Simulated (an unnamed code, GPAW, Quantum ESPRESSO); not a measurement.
# Simulated XPS, UPS and emission spectra of MnS, part 5 of 7

Wanted: projected DOS of MnS, weighted into photoemission and X-ray emission spectra, at several levels of theory.

unnamed code, Quantum ESPRESSO 7.5 and GPAW 26.7.0; DFT, PBE, plane-wave PAW, default files, scalar-relativistic (the session's first sound run).

So far. Step 2 (Self-consistent run, DOS and bands): At the Fermi level the DOS is 0.94 states/eV a cell, and on the broadened curves Mn 3d holds 60 % of the total there. Step 5 (Without spin): Of the bands kept, 3 cross the Fermi level on this path.

## (8) Projected DOS and spectra

Level of this step: DFT, PBE, plane waves, ultrasoft GBRV pseudopotentials, scalar-relativistic (Quantum ESPRESSO).

projwfc.x splits the states by atom and shell, which the spectra need, since each shell has its own cross section.

File projwfc.in:

```
&projwfc
  prefix = 'pes'
  outdir = './tmp'
  filpdos = 'pes'
  ngauss = 0
  degauss = 0.00735
  DeltaE = 0.05
  Emin = -19.3
  Emax = 22.7
/
```

Run with:

```bash
$ OMP_NUM_THREADS=1 mpirun -n 2 projwfc.x -nk 2 -in projwfc.in > projwfc.out
```

The program printed:

```text
[banner, memory and clock lines left out]
Program PROJWFC v.7.5 starts

          URL

     ./tmp/pes.save/

     IMPORTANT: XC functional enforced from input :
     Exchange-correlation= PBE
                           (   1   4   3   4   0   0   0)
     Any further DFT definition will be discarded
     Please, verify this is what you really want

     G-vector sticks info

     Check: negative core charge=   -0.000043

     negative rho (up, down):  0.000E+00 6.338E-04

     Gaussian broadening (read from input): ngauss,degauss=   0    0.007350

     Calling projwave ....

  Problem Sizes
  natomwfc =           17
  nbnd     =           20
  nkstot   =         1562
  npwx     =         1010
  nkb      =           36

     Atomic states used for projection
     (read from pseudopotential files):

     state #   1: atom   1 (Mn ), wfc  1 (l=0 m= 1)
     state #   2: atom   1 (Mn ), wfc  2 (l=1 m= 1)
     state #   3: atom   1 (Mn ), wfc  2 (l=1 m= 2)
     state #   4: atom   1 (Mn ), wfc  2 (l=1 m= 3)
     state #   5: atom   1 (Mn ), wfc  3 (l=0 m= 1)
     state #   6: atom   1 (Mn ), wfc  4 (l=2 m= 1)
     state #   7: atom   1 (Mn ), wfc  4 (l=2 m= 2)
     state #   8: atom   1 (Mn ), wfc  4 (l=2 m= 3)
     state #   9: atom   1 (Mn ), wfc  4 (l=2 m= 4)
     state #  10: atom   1 (Mn ), wfc  4 (l=2 m= 5)
     state #  11: atom   1 (Mn ), wfc  5 (l=1 m= 1)
     state #  12: atom   1 (Mn ), wfc  5 (l=1 m= 2)
     state #  13: atom   1 (Mn ), wfc  5 (l=1 m= 3)
     state #  14: atom   2 (S  ), wfc  1 (l=0 m= 1)
     state #  15: atom   2 (S  ), wfc  2 (l=1 m= 1)
     state #  16: atom   2 (S  ), wfc  2 (l=1 m= 2)
     state #  17: atom   2 (S  ), wfc  2 (l=1 m= 3)

 k =   0.0000000000  0.0000000000  0.0000000000
==== e(   1) =   -71.30200 eV ====
     psi = 0.995*[#   1]+0.004*[#   5]
    |psi|^2 = 1.000
==== e(   2) =   -40.03748 eV ====
     psi = 0.995*[#   2]+0.003*[#  11]+0.001*[#  15]
    |psi|^2 = 1.000
==== e(   3) =   -40.03742 eV ====
     psi = 0.498*[#   3]+0.498*[#   4]+0.002*[#  12]+0.002*[#  13]
    |psi|^2 = 1.000
==== e(   4) =   -40.03742 eV ====
     psi = 0.498*[#   3]+0.498*[#   4]+0.002*[#  12]+0.002*[#  13]
    |psi|^2 = 1.000
==== e(   5) =    -4.11064 eV ====
     psi = 0.587*[#  14]+0.408*[#   5]+0.004*[#   1]
    |psi|^2 = 0.999
==== e(   6) =     7.27798 eV ====
     psi = 0.313*[#   9]+0.313*[#  10]+0.182*[#   7]+0.182*[#   8]
    |psi|^2 = 0.989
==== e(   7) =     7.27798 eV ====
     psi = 0.313*[#   9]+0.313*[#  10]+0.182*[#   7]+0.182*[#   8]
    |psi|^2 = 0.989
==== e(   8) =     7.29242 eV ====
     psi = 0.989*[#   6]
    |psi|^2 = 0.989
==== e(   9) =     7.38064 eV ====
     psi = 0.312*[#   7]+0.312*[#   8]+0.182*[#   9]+0.182*[#  10]
    |psi|^2 = 0.988
==== e(  10) =     7.38064 eV ====
     psi = 0.312*[#   7]+0.312*[#   8]+0.182*[#   9]+0.182*[#  10]
    |psi|^2 = 0.988
==== e(  11) =     8.72143 eV ====
     psi = 0.471*[#  16]+0.471*[#  17]+0.028*[#  12]+0.028*[#  13]
    |psi|^2 = 0.998
==== e(  12) =     8.72143 eV ====
     psi = 0.471*[#  16]+0.471*[#  17]+0.028*[#  12]+0.028*[#  13]
    |psi|^2 = 0.998
==== e(  13) =     8.77025 eV ====
     psi = 0.945*[#  15]+0.053*[#  11]
    |psi|^2 = 0.998
==== e(  14) =    12.53227 eV ====
     psi = 0.587*[#   5]+0.411*[#  14]
    |psi|^2 = 0.999
==== e(  15) =    19.18280 eV ====
     psi = 0.004*[#   9]+0.004*[#  10]+0.002*[#   7]+0.002*[#   8]
    |psi|^2 = 0.011
==== e(  16) =    19.18280 eV ====
     psi = 0.004*[#   9]+0.004*[#  10]+0.002*[#   7]+0.002*[#   8]
    |psi|^2 = 0.011
[...]
psi = 0.011*[#   6]
[...]
psi = 0.004*[#   7]+0.004*[#   8]+0.002*[#   9]+0.002*[#  10]
[...]
psi = 0.004*[#   7]+0.004*[#   8]+0.002*[#   9]+0.002*[#  10]
[...]
k =   0.0000000000 -0.0575104827  0.0204524590
[...]
psi = 0.992*[#   1]+0.003*[#   5]+0.002*[#  12]+0.002*[#  13]
[...]
psi = 0.388*[#   3]+0.388*[#   4]+0.221*[#   2]+0.001*[#  12]+0.001*[#  13]

[...]
psi = 0.775*[#   2]+0.110*[#   3]+0.110*[#   4]+0.003*[#  11]
[...]
psi = 0.498*[#   3]+0.498*[#   4]+0.002*[#  12]+0.002*[#  13]
[...]
psi = 0.583*[#  14]+0.386*[#   5]+0.011*[#  12]+0.011*[#  13]+0.005*[#   1]
          +0.003*[#  11]
[...]
psi = 0.279*[#   9]+0.279*[#  10]+0.154*[#   7]+0.154*[#   8]+0.076*[#   6]
          +0.018*[#  16]+0.018*[#  17]+0.004*[#  15]+0.002*[#  12]+0.002*[#  13]
          +0.001*[#   5]
[...]
psi = 0.426*[#   7]+0.426*[#   8]+0.044*[#   9]+0.044*[#  10]+0.024*[#  16]
          +0.024*[#  17]
[...]
psi = 0.505*[#   6]+0.148*[#   9]+0.148*[#  10]+0.070*[#   7]+0.070*[#   8]
          +0.042*[#  15]+0.003*[#  16]+0.003*[#  17]+0.002*[#  11]
[...]
psi = 0.448*[#   9]+0.448*[#  10]+0.036*[#   7]+0.036*[#   8]+0.010*[#  16]
          +0.010*[#  17]
[...]
psi = 0.395*[#   6]+0.248*[#   7]+0.248*[#   8]+0.041*[#   9]+0.041*[#  10]
          +0.015*[#  15]
[...]
psi = 0.397*[#  16]+0.397*[#  17]+0.071*[#  15]+0.028*[#   5]+0.019*[#  12]
          +0.019*[#  13]+0.018*[#  14]+0.012*[#   9]+0.012*[#  10]+0.008*[#   7]
          +0.008*[#   8]+0.006*[#   6]+0.003*[#  11]
[...]
psi = 0.438*[#  16]+0.438*[#  17]+0.031*[#   7]+0.031*[#   8]+0.027*[#  12]
          +0.027*[#  13]+0.002*[#   9]+0.002*[#  10]
[...]
psi = 0.810*[#  15]+0.047*[#  11]+0.036*[#  16]+0.036*[#  17]+0.014*[#   7]
          +0.014*[#   8]+0.014*[#   9]+0.014*[#  10]+0.007*[#   6]+0.002*[#  12]
          +0.002*[#  13]
[...]
psi = 0.541*[#   5]+0.394*[#  14]+0.015*[#  16]+0.015*[#  17]+0.012*[#  12]
          +0.012*[#  13]+0.004*[#  15]+0.003*[#  11]
[...]
psi = 0.024*[#  12]+0.024*[#  13]+0.009*[#  11]+0.003*[#   5]+0.003*[#   9]
          +0.003*[#  10]+0.002*[#  16]+0.002*[#  17]+0.002*[#   7]+0.002*[#   8]

[...]
psi = 0.010*[#  12]+0.010*[#  13]+0.004*[#   9]+0.004*[#  10]+0.001*[#   7]
          +0.001*[#   8]
[...]
psi = 0.017*[#  11]+0.010*[#   6]+0.002*[#  12]+0.002*[#  13]+0.001*[#  15]

[...]
psi = 0.015*[#  12]+0.015*[#  13]+0.008*[#  11]
[...]
psi = 0.184*[#  12]+0.184*[#  13]+0.010*[#  16]+0.010*[#  17]+0.003*[#   7]
          +0.003*[#   8]+0.001*[#   9]+0.001*[#  10]
[...]
psi = 0.315*[#  11]+0.017*[#  15]+0.014*[#  12]+0.014*[#  13]+0.003*[#   7]
[...]
+0.001*[#   5]+0.001*[#  15]
[...]
psi = 0.499*[#   3]+0.499*[#   4]
[...]
+0.001*[#  10]+0.001*[#  11]
[...]
+0.001*[#  12]+0.001*[#  13]
[...]
+0.001*[#   7]+0.001*[#   8]
[...]
+0.002*[#   8]+0.002*[#   2]
[...]
psi = 0.007*[#  12]+0.007*[#  13]
[...]
k =   0.0000000000 -0.5175943444  0.1840721311
[...]
psi = 0.499*[#   3]+0.499*[#   4]
[...]
psi = 0.006*[#  12]+0.006*[#  13]
[...]
psi = 0.005*[#  12]+0.005*[#  13]+0.004*[#  14]
[...]
psi = 0.010*[#  11]+0.001*[#  14]
[...]
k =   0.0000000000  0.5751048271 -0.2045245901
[...]
psi = 0.499*[#   3]+0.499*[#   4]
[...]
psi = 0.445*[#  12]+0.445*[#  13]
[...]
psi = 0.005*[#  12]+0.005*[#  13]
[...]
psi = 0.005*[#   5]
[...]
psi = 0.008*[#  11]
[...]
k =  -0.0498055390 -0.0287552414  0.0409049180
[...]
k =  -0.0498055390 -0.0862657241  0.0613573770
[...]
psi = 0.354*[#   3]+0.354*[#   4]+0.288*[#   2]
[...]
k =  -0.0498055390 -0.1437762068  0.0818098361
[...]
psi = 0.394*[#   3]+0.394*[#   4]+0.209*[#   2]
[...]
k =  -0.0498055390 -0.2012866895  0.1022622951
[...]
psi = 0.409*[#   3]+0.409*[#   4]+0.179*[#   2]
[...]
k =  -0.0498055390 -0.2587971722  0.1227147541
[...]
psi = 0.418*[#   3]+0.418*[#   4]+0.163*[#   2]
[...]
psi = 0.423*[#   3]+0.423*[#   4]+0.151*[#   2]
[...]
psi = 0.456*[#   3]+0.456*[#   4]+0.085*[#   2]
[...]
psi = 0.499*[#   3]+0.499*[#   4]
[...]
k =  -0.0498055390  0.3738181376 -0.1022622951
[...]
psi = 0.448*[#   3]+0.448*[#   4]+0.101*[#   2]
[...]
psi = 0.389*[#   2]+0.304*[#   3]+0.304*[#   4]
[...]
k =  -0.0498055390  0.3163076549 -0.0818098361
[...]
psi = 0.452*[#   3]+0.452*[#   4]+0.093*[#   2]
[...]
psi = 0.377*[#   2]+0.310*[#   3]+0.310*[#   4]
[...]
+0.002*[#  10]+0.002*[#  15]
[...]
k =  -0.0498055390  0.2587971722 -0.0613573770
==== e(   1) =   -71.30177 
[... cut ...]
9 eV ====
[...]
+0.003*[#   9]+0.003*[#  10]
[...]
+0.001*[#   7]+0.001*[#   8]
[...]
k =   0.8466941629  0.4888391030 -0.2658819672
[...]
psi = 0.987*[#   1]+0.008*[#  15]+0.001*[#  11]+0.001*[#   5]
[...]
psi = 0.989*[#   2]+0.004*[#  11]+0.003*[#   3]+0.003*[#   4]
[...]
psi = 0.496*[#   3]+0.496*[#   4]+0.005*[#   2]+0.001*[#  15]
[...]
psi = 0.499*[#   3]+0.499*[#   4]
[...]
psi = 0.322*[#   7]+0.322*[#   8]+0.174*[#   9]+0.174*[#  10]
[...]
+0.002*[#  11]+0.001*[#   1]
[...]
k =   0.8466941629  0.4313286203 -0.2454295082
[...]
psi = 0.989*[#   2]+0.004*[#  11]+0.003*[#   3]+0.003*[#   4]
[...]
psi = 0.496*[#   3]+0.496*[#   4]+0.005*[#   2]+0.001*[#  15]
[...]
psi = 0.499*[#   3]+0.499*[#   4]
[...]
+0.011*[#  14]+0.009*[#  11]
[...]
+0.003*[#  13]
[...]
k =   0.8466941629  0.3738181376 -0.2249770492
[...]
psi = 0.990*[#   2]+0.003*[#  11]+0.002*[#   3]+0.002*[#   4]
[...]
psi = 0.497*[#   3]+0.497*[#   4]+0.003*[#   2]+0.002*[#  15]
[...]
psi = 0.498*[#   3]+0.498*[#   4]+0.002*[#   2]
[...]
+0.005*[#   1]
[...]
+0.002*[#   5]+0.002*[#   2]+0.002*[#  15]
[...]
+0.007*[#  17]+0.003*[#  12]+0.003*[#  13]
[...]
+0.003*[#  13]+0.002*[#  16]+0.002*[#  17]
[...]
+0.027*[#   5]+0.012*[#  15]+0.003*[#  12]+0.003*[#  13]
[...]
+0.004*[#  15]+0.003*[#  14]+0.002*[#  11]
[...]
+0.010*[#   9]+0.010*[#  10]+0.008*[#  15]
[...]
+0.021*[#  10]+0.021*[#  15]+0.013*[#   6]+0.004*[#   1]
[...]
+0.002*[#   5]+0.001*[#   6]
[...]
+0.001*[#   9]+0.001*[#  10]
[...]
+0.005*[#  17]+0.002*[#  11]+0.001*[#   7]+0.001*[#   8]
[...]
+0.002*[#  10]+0.002*[#  12]+0.002*[#  13]+0.001*[#  15]
[...]
k =   0.8466941629  0.3163076549 -0.2045245901
[...]
psi = 0.991*[#   1]+0.005*[#  15]+0.001*[#   5]
[...]
+0.001*[#  17]
[...]
psi = 0.498*[#   3]+0.498*[#   4]+0.002*[#  15]
[...]
psi = 0.496*[#   3]+0.496*[#   4]+0.006*[#   2]
[...]
+0.005*[#  10]+0.005*[#  12]+0.005*[#  13]+0.002*[#   2]
[...]
+0.004*[#   1]+0.002*[#   9]+0.002*[#  10]
[...]
+0.029*[#  12]+0.029*[#  13]+0.013*[#  14]+0.005*[#   7]+0.005*[#   8]
          +0.002*[#   2]
[...]
+0.045*[#  10]+0.028*[#  12]+0.028*[#  13]+0.026*[#   5]+0.002*[#   6]
          +0.001*[#  15]
[...]
+0.013*[#  16]+0.013*[#  17]+0.008*[#  11]
[...]
+0.035*[#   8]+0.030*[#  15]+0.006*[#  12]+0.006*[#  13]
[...]
+0.031*[#   5]+0.006*[#  15]+0.002*[#  12]+0.002*[#  13]
[...]
+0.028*[#  16]+0.028*[#  17]+0.018*[#  12]+0.018*[#  13]+0.009*[#  11]

[...]
==== e(  13) =    12.64521 eV ====
     psi = 0.166*[#   6]+0.159*[#   9]+0.159*[#  10]+0.135*[#   7]+0.135*[#   8]
          +0.086*[#   5]+0.043*[#  16]+0.043*[#  17]+0.023*[#  12]+0.023*[#  13]
          +0.007*[#  15]
    |psi|^2 = 0.980
==== e(  14) =    16.42653 eV ====
     psi = 0.463*[#  11]+0.135*[#  14]+0.055*[#  12]+0.055*[#  13]+0.035*[#  16]
          +0.035*[#  17]+0.015*[#   7]+0.015*[#   8]+0.007*[#   9]+0.007*[#  10]

    |psi|^2 = 0.822
==== e(  15) =    16.49169 eV ====
     psi = 0.442*[#   5]+0.076*[#  16]+0.076*[#  17]+0.072*[#  12]+0.072*[#  13]
          +0.036*[#  15]+0.034*[#   9]+0.034*[#  10]+0.027*[#   7]+0.027*[#   8]
          +0.019*[#   6]+0.004*[#   1]
    |psi|^2 = 0.918
==== e(  16) =    19.12613 eV ====
     psi = 0.311*[#  12]+0.311*[#  13]+0.062*[#  16]+0.062*[#  17]+0.032*[#  11]
          +0.011*[#   7]+0.011*[#   8]+0.001*[#   9]+0.001*[#  10]
    |psi|^2 = 0.804
==== e(  17) =    19.16763 eV ====
     psi = 0.152*[#  15]+0.136*[#  12]+0.136*[#  13]+0.126*[#   5]+0.020*[#   6]
          +0.003*[#  16]+0.003*[#  17]+0.003*[#   7]+0.003*[#   8]+0.001*[#   9]
          +0.001*[#  10]
    |psi|^2 = 0.586
==== e(  18) =    22.64757 eV ====
     psi = 0.037*[#  11]+0.012*[#  14]+0.003*[#  16]+0.003*[#  17]+0.003*[#   9]
          +0.003*[#  10]+0.002*[#  12]+0.002*[#  13]+0.001*[#   7]+0.001*[#   8]

    |psi|^2 = 0.066
==== e(  19) =    24.92381 eV ====
     psi = 0.130*[#  12]+0.130*[#  13]+0.092*[#  15]+0.039*[#   5]+0.008*[#  16]
          +0.008*[#  17]+0.001*[#   7]+0.001*[#   8]
    |psi|^2 = 0.411
==== e(  20) =    25.90936 eV ====
     psi = 0.080*[#  11]+0.020*[#  14]+0.008*[#  16]+0.008*[#  17]+0.002*[#   9]
          +0.002*[#  10]
    |psi|^2 = 0.121

 k =   0.7968886239  0.4600838616 -0.2249770492
==== e
```

This step gave:

* share of occupied states in no projected shell: 0.0045 of the occupied states in the window
* DOS at the Fermi level: 0.9153 states/eV/cell

The DOS has structure finer than the step of the table below, so its rows give means over 2 eV, whole bins alone (the curve runs from -16.5 to 10.6 eV). Peaks (eV: height): total -4.9: 3.18, -2.9: 5.17, -2.6: 3.49, 1.4: 4.76; Mn 3d -4.9: 1.41, -2.9: 4.67, -2.6: 2.81, 1.4: 4.34; S 3p -6.2: 0.882, -5.6: 1.13, -4.9: 1.49, -3.5: 1.78; Mn 4p -13.3: 0.616, 6.5: 0.669, 7.1: 0.775, 7.9: 0.762; Mn 4s 3.3: 0.240, 4.1: 0.316, 4.6: 0.287, 5.9: 0.236.

The DOS by E, zero at the Fermi level; means over each step; values in states/eV/cell:

| E (eV) | total | Mn 3d | S 3p | Mn 4p | Mn 4s | S 3s |
| --- | --- | --- | --- | --- | --- | --- |
| -14 | 0.916 | 0.0221 | 0.00266 | 0.210 | 0.0504 | 0.631 |
| -12 | 0.0839 | 0.00335 | 3.0e-5 | 0.0128 | 8.6e-4 | 0.0668 |
| -10 | 0 | 0 | 0 | 0 | 0 | 0 |
| -8 | 0.0189 | 0.00241 | 0.0114 | 5.3e-4 | 0.00446 | 8.5e-5 |
| -6 | 1.13 | 0.191 | 0.656 | 0.153 | 0.107 | 0.0214 |
| -4 | 2.17 | 0.966 | 1.02 | 0.132 | 0.0296 | 0.00952 |
| -2 | 1.81 | 1.33 | 0.360 | 0.0471 | 0.0422 | 0.0255 |
| 0 | 1.09 | 0.789 | 0.210 | 0.0280 | 0.0129 | 0.0123 |
| 2 | 1.88 | 1.52 | 0.117 | 0.0532 | 0.123 | 0.0355 |
| 4 | 0.781 | 0.0586 | 0.0853 | 0.250 | 0.231 | 0.0937 |
| 6 | 1.18 | 0.0405 | 0.119 | 0.512 | 0.159 | 0.0546 |
| 8 | 1.53 | 0.0473 | 0.191 | 0.632 | 0.125 | 0.0214 |

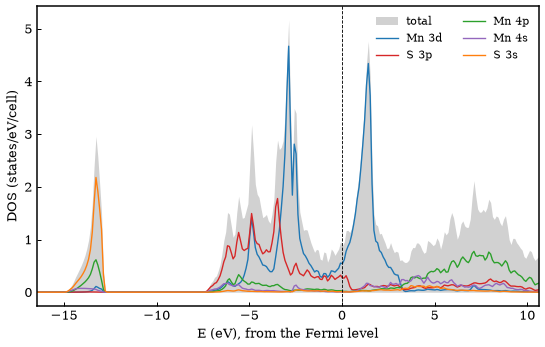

DOS against E.

[end of part 5 of 7]

[Logs are printed without paths, hosts, clocks, repeated set-up lines and the standing remarks that a program may print on its own settings, such as how far it seeks lower states.]

[Hosts, paths, dates, database ids (printed as entryN), source tags and the programs' standing remarks are cut or masked in the printed files.]

[Maps of the electrostatic potential energy from the unnamed code leave out the sawtooth potential of an applied field or a dipole correction, so their vacuum need not be flat; work functions include it.]

[Peak lists hold at most the 14 tallest peaks of each spectrum; further lines can be left out.]
